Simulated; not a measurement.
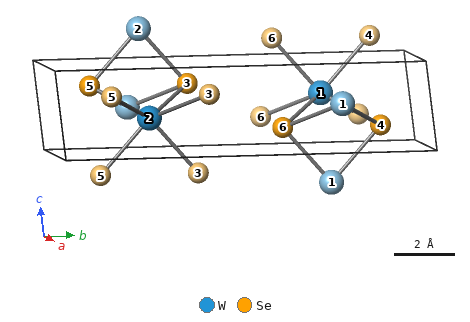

*The structure (ball-and-stick view of the cell of the calculation, set on other vectors, seen slightly off an axis; neighbours outside the cell are drawn fainter; atoms are numbered from 1 in the order of the input).*

Single-point calculation of WSe₂ (charge +10)

- system: WSe₂ (P2₁/m, 6 atoms in the cell, total charge +10)
- method: DFT, PBE, dispersion d3bj, plane waves, PAW, no spin polarisation

The structure derives from an entry of the Crystallography Open Database. Some settings of this run were made unusual or wrong on purpose. Figures and captions count atoms from 1; the log counts them from 0 in places.

The input
```yaml
crystal:
  lattice:
    - [3.2790275604, 0.0, 0.0]
    - [-1.6395137802, 2.839721167, 0.0]
    - [0.0, 0.0, 12.7886113462]
  atoms:
    - { symbol: W, position: [0.2142814901, 0.5795146687, 0.25] }
    - { symbol: W, position: [0.7857185099, 0.4204853313, 0.75] }
    - { symbol: Se, position: [0.4517233911, 0.753334204, 0.6182912225] }
    - { symbol: Se, position: [0.5482766089, 0.246665796, 0.1182912225] }
    - { symbol: Se, position: [0.4517233911, 0.753334204, 0.8817087775] }
    - { symbol: Se, position: [0.5482766089, 0.246665796, 0.3817087775] }
basis:
  ecutwfc: 420
kpoints:
  mp_grid: { grid: [12, 12, 2] }
hamiltonian:
  xc: pbe
  dispersion: d3bj
scf:
  occupations: { method: gaussian, width: 0.05 }
  max_iter: 80
output:
  forces: true
  eigenvalues: true
  stress: true
total_charge: 10
```

Machine: 2 threads of Intel Xeon @ 2.70GHz, 189 GiB of memory available, shared host.

Run as:
```bash
dft run input.yaml --threads 2 --pin off --max-ram 5120MiB --backend cpu --events-out ev --progress --plain --runs-dir out
```

Output
```
Engine: dft, x86_64-unknown-linux-gnu
Pseudopotentials: kind: paw
Pseudopotential: W, paw, valence charge 14, recommended cutoff 420 eV (normal), W.paw
Pseudopotential: Se, paw, valence charge 16, recommended cutoff 420 eV (normal), Se.paw
Functional definition: PBE
  parameter kappa = 0.804
  parameter beta = 0.06672455060314922
  exchange = pbe_x(kappa = kappa, mu = beta*pi^2/3)
  correlation = pbe_c(beta = beta)
Crystal: 6 atoms, lattice volume = 119.081 Å³
Basis set: ecut = 420 eV, 2347 PW (Γ), exchange–correlation on 48×48×180 points (8 copies of the dense FFT grid, shifted against one another)
Bands: 50, of which v1, the nominal top of the filled ones, is band 41 counted from 1 (40 counted from 0)
Symmetry: 4 space group operations
Space group: P21/m (ITA 11), of the structure as read, at distance tolerance 4.9e-5 Å
k-points: 148 of 288
Non-local potential: W, projectors of the file, l = 0: 3, l = 1: 2, l = 2: 2, l = 3: 1
Non-local potential: Se, projectors of the file, l = 0: 2, l = 1: 2, l = 2: 3, l = 3: 1
PAW form: soft (Blöchl's): semilocal exchange-correlation on the pseudo side does not see the compensation charge
PAW one-centre angular grid: W, 590 points (default); XC on 64 Gauss nodes
PAW one-centre angular grid: Se, 590 points (default); XC on 64 Gauss nodes
Initial density: superposition of atomic densities (neutral atoms scaled as one to the charged cell's electrons: chi_scale 0, normalization atom), corrected by the library's trained network
Initial wavefunctions: pseudopotential atomic-orbital guess
Functional: x = pbe(κ = 0.804, μ = 0.2195149727645171), c = pbe(β = 0.06672455060314922)
SCF iter   1: F=—  HF=-42824.709136 eV  |F-HF|=—  |Δ(HF+E_count)|=         —  Δρ=3.36e-1  dr2=1.45e2  ethr=1.77e-3  ⟨swp⟩=7.1  Hψ=28919  notcnv=0  defer=1
preconditioner: auto → LDOS  [metal: Δε(μ)=0.009 eV  Ē_g=6.751 eV  σ=0.050 eV  W_gap=0.10  n_scr=40 (ndim 8)  ℏωp=17.4 eV  f_vac=0.040  D(μ)=4.69/eV (n_scr^D=52)  β→1.0]
SCF iter   2: F=—  HF=-42785.772487 eV  |F-HF|=—  |Δ(HF+E_count)|=    3.89e1  Δρ=1.58e-1  dr2=9.42e1  ethr=1.77e-3  ⟨swp⟩=5.4  Hψ=20391  notcnv=0  defer=606
SCF iter   3: F=—  HF=-42769.144004 eV  |F-HF|=—  |Δ(HF+E_count)|=    1.66e1  Δρ=4.06e-2  dr2=3.11e0  ethr=1.77e-3  ⟨swp⟩=4.4  Hψ=22607  notcnv=0  defer=502
SCF iter   4: F=—  HF=-42768.339277 eV  |F-HF|=—  |Δ(HF+E_count)|=   8.05e-1  Δρ=1.07e-2  dr2=2.91e-1  ethr=1.77e-3  ⟨swp⟩=3.8  Hψ=17833  notcnv=0  defer=417
automatic band count: iteration 4 solves 49 bands in place of 50: the levels show a gap, and the empty bands left out lie too high to hold charge; the band table lists the bands solved (type scf.n_extra_bands for more)
SCF iter   5: F=—  HF=-42768.321547 eV  |F-HF|=—  |Δ(HF+E_count)|=   1.77e-2  Δρ=2.61e-3  dr2=6.45e-3  ethr=3.55e-4  ⟨swp⟩=5.9  Hψ=17257  notcnv=0  defer=519
automatic band count: iteration 5 solves 50 bands in place of 49: the levels no longer show a gap clear of their residuals, so the SCF keeps every band
SCF iter   6: F=—  HF=-42768.328717 eV  |F-HF|=—  |Δ(HF+E_count)|=   7.17e-3  Δρ=6.22e-4  dr2=1.04e-3  ethr=7.86e-6  ⟨swp⟩=2.7  Hψ=16040  notcnv=0  defer=531
SCF iter   7: F=—  HF=-42768.328540 eV  |F-HF|=—  |Δ(HF+E_count)|=   1.76e-4  Δρ=1.82e-4  dr2=4.28e-5  ethr=1.27e-6  ⟨swp⟩=2.0  Hψ=12652  notcnv=0  defer=531
SCF iter   8: F=—  HF=-42768.328590 eV  |F-HF|=—  |Δ(HF+E_count)|=   4.96e-5  Δρ=4.27e-5  dr2=2.23e-6  ethr=5.22e-8  ⟨swp⟩=2.0  Hψ=12675  notcnv=0  defer=531
SCF iter   9: F=—  HF=-42768.328591 eV  |F-HF|=—  |Δ(HF+E_count)|=   8.55e-7  Δρ=9.22e-6  dr2=1.18e-7  ethr=2.71e-9  ⟨swp⟩=2.3  Hψ=11580  notcnv=0  defer=531
SCF iter  10: F=-42768.328591 eV  HF=-42768.328591 eV  |F-HF|=2.98e-10  |Δ(HF+E_count)|=   3.00e-8  Δρ=1.83e-6  dr2=3.75e-9  ethr=1.22e-10  ⟨swp⟩=10.5  Hψ=31841  notcnv=0
SCF 1 converged in 10 iterations: F = -42768.328591 eV  dr2 = 3.75e-9
  greatest PAW one-centre occupation: 1.000 electrons in one spin orbital (limit 2), on the W atom at site 1 (counted from 0), in its partial waves of l = 0
```

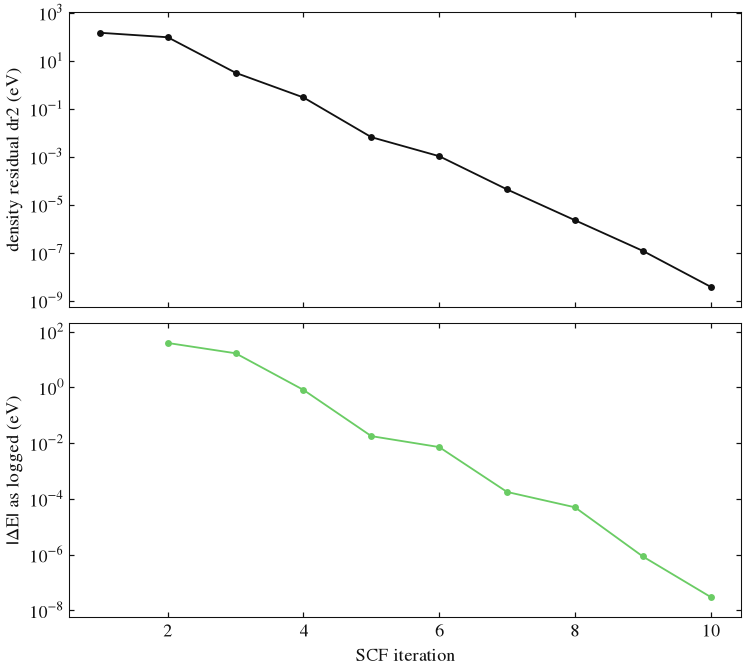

*Convergence of the self-consistent field: density residual dr2 and size of the energy change against the SCF iteration.*

The residual falls at every step.

```
SCF converged after 10 iterations
Free energy (F): -42768.328591 eV
Harris-Foulkes:  -42768.328591 eV  (|F-HF|=2.98e-10)
Internal energy: -42768.322677 eV  (E = F + TS)
E sigma→0 (E₀):  -42768.325634 eV
Entropy (-TS):   -0.005913 eV (-0.986 meV/atom)
Fermi energy:    10.584531 eV
--- Per-component energies (eV) ---
  E_band       = -1885.667978
  E_kinetic    = 1179.416310
  E_local      = -10987.031834  (includes V_loc(G=0)·N_el)
  E_nonlocal   = -2363.683607
  E_hartree    = 5211.555859
  E_xc         = -831.252662
  E_vxc        = -715.633515  (∫ρ·V_xc dr)
  E_paw        = -24790.842185  (= ΣΔE_a)
  E_vpaw       = 578.155152  (= ΣTr[D̂ρ^β])
  E_aug_tail   = -0.002528  (compensation charges beyond the density's cutoff)
  E_ewald      = -10183.628077
  E_disp       = -2.853953  (pairwise vdW)
  E_smearing   = -0.005913  (= −TS)
  E_closure    = -0.000000  (closes the sum)
  E_deformation_potential = 193.184091  (in the stress; not in F)
  Σ components = -42768.328591   (vs F -42768.328591, Δ=0.00e0)
--- Forces (eV/Å), atoms counted from 1 ---
  atom   1  W      0.01927062     0.04163499     0.00000000
  atom   2  W     -0.01927062    -0.04163499    -0.00000000
  atom   3  Se    -0.00165580    -0.00943193    -3.95432413
  atom   4  Se     0.00165580     0.00943193    -3.95432413
  atom   5  Se    -0.00165580    -0.00943193     3.95432413
  atom   6  Se     0.00165580     0.00943193     3.95432413
  max |Σ_I F_I| component: 3.47e-18 eV/Å
--- Stress (GPa, compression-positive) ---
       21.703376      -0.650652       0.000000
       -0.650652      22.992218      -0.000000
        0.000000      -0.000000      16.525580
  P = ⅓ Tr σ = 20.4071 GPa (204.071 kbar)
--- Band table (eV; the first three rows and the last of 148) ---
  k-point 0: bands = ["-63.1931", "-63.1931", "-36.5203", "-36.5198", "-36.5185", "-36.5181", "-36.5086", "-36.5085", "-36.5083", "-36.5078", "-36.5074", "-36.5073", "-36.5071", "-36.5067", "-36.4536", "-36.4536", "-36.4533", "-36.4532", "-36.4526", "-36.4526", "-36.4523", "-36.4523", "-27.2105", "-27.2105", "-27.1768", "-27.1768", "-27.1699", "-27.1699", "-2.2271", "-2.0392", "-0.9858", "-0.6731", "6.4425", "7.2139", "9.8816", "9.8980", "9.9041", "9.9050", "10.4104", "10.9613", "10.9718", "10.9784", "11.0029", "11.8788", "12.4160", "12.7194", "15.4687", "15.5696", "15.5960", "15.6477"]
  k-point 1: bands = ["-63.1931", "-63.1931", "-36.5201", "-36.5201", "-36.5183", "-36.5183", "-36.5085", "-36.5085", "-36.5082", "-36.5082", "-36.5073", "-36.5073", "-36.5069", "-36.5069", "-36.4536", "-36.4536", "-36.4533", "-36.4533", "-36.4526", "-36.4526", "-36.4523", "-36.4523", "-27.2105", "-27.2105", "-27.1768", "-27.1768", "-27.1699", "-27.1699", "-2.1432", "-2.1432", "-0.8209", "-0.8209", "6.7877", "6.7877", "9.8925", "9.8925", "9.9015", "9.9015", "10.9726", "10.9726", "10.9807", "10.9807", "11.0999", "11.0999", "12.6433", "12.6433", "15.5067", "15.5067", "15.6009", "15.6009"]
  k-point 2: bands = ["-63.1924", "-63.1924", "-36.5202", "-36.5197", "-36.5184", "-36.5180", "-36.5086", "-36.5085", "-36.5083", "-36.5079", "-36.5075", "-36.5074", "-36.5072", "-36.5068", "-36.4533", "-36.4533", "-36.4530", "-36.4530", "-36.4526", "-36.4525", "-36.4524", "-36.4523", "-27.2077", "-27.2076", "-27.1843", "-27.1843", "-27.1798", "-27.1798", "-2.1289", "-1.9422", "-0.9405", "-0.6367", "6.5736", "7.3428", "9.6565", "9.6798", "10.0114", "10.0164", "10.0475", "10.6758", "10.8249", "10.8365", "11.2733", "11.8559", "12.5119", "12.5499", "15.3486", "15.4124", "15.4173", "15.4615"]
  k-point 147: bands = ["-63.1837", "-63.1837", "-36.5185", "-36.5185", "-36.5166", "-36.5166", "-36.5097", "-36.5097", "-36.5091", "-36.5091", "-36.5086", "-36.5086", "-36.5076", "-36.5076", "-36.4533", "-36.4533", "-36.4528", "-36.4528", "-36.4490", "-36.4490", "-36.4489", "-36.4489", "-27.3829", "-27.3829", "-27.2200", "-27.2200", "-27.1680", "-27.1680", "-0.3530", "-0.3530", "-0.1110", "-0.1110", "6.7798", "6.7798", "7.9629", "7.9629", "8.6390", "8.6390", "9.4385", "9.4385", "10.8129", "10.8129", "11.7817", "11.7817", "11.9312", "11.9312", "14.2881", "14.2881", "14.8413", "14.8413"]
```

What the run reported

| quantity | value |
| --- | --- |
| outcome | converged |
| space group (tolerance 0.01 Å) | P2₁/m (11) |
| electrons treated | 82 |
| free energy | −42768.3286 eV |
| Fermi energy | 10.585 eV |
| gap on the k-point mesh | none (metallic) |
| pressure | 20.41 GPa |
| largest force (length of the vector) | 3.954 eV/Å |
| wall time | 34 s (CPU time 67 s) |
| peak memory | 0.85 GiB |

Diagnosis

The input was spoiled on purpose: a charge that the system can't hold (`total_charge`). The cell cannot bind or give up so many electrons; the background charge dominates. The program still converged, but the numbers can't be taken as results for the intended system.
